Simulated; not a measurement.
# O vacancy in KSbO₃: how the atoms around it move

An O vacancy in KSbO₃, a crystal with space group R3̄: charge state −1, in a supercell of 39 atoms whose total spin moment was set to 1 μB. The atoms were relaxed with LDA.

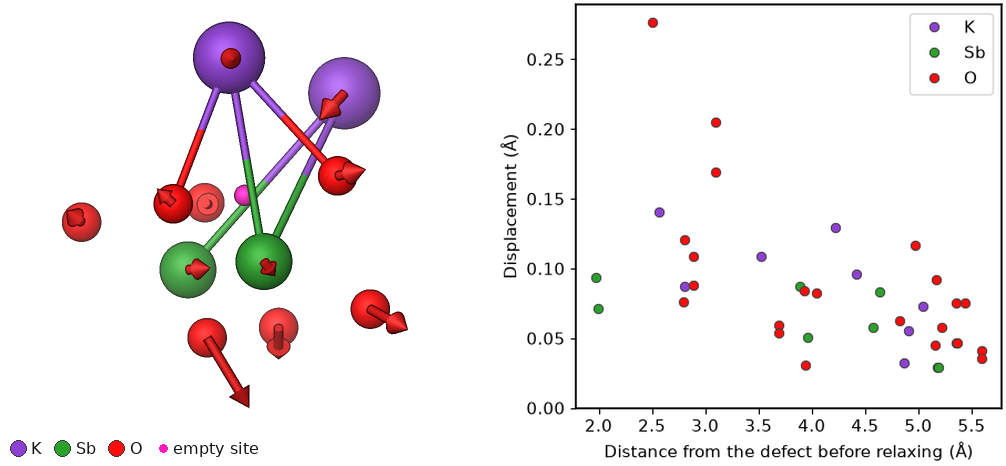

Left: the surroundings of the defect before relaxing, with arrows 5 times as long as the displacements. Right: how far each atom moves.

The nearest neighbours of the empty site are two Sb. Their distance from it shrinks from 1.98 to 1.95 Å on average. Most of their motion is sideways. The largest displacement is 0.28 Å; beyond 3.3 Å, half the shortest distance between a defect and its periodic image, no atom moves by more than 0.13 Å.

Run time: 2.5 min on 2 threads of Arm Neoverse V2, shared host (relaxation of atoms, LDA, spin-polarised, K8Sb8O23, 39 atoms, charge -1, k-mesh 1×1×1, cutoff 420 eV).
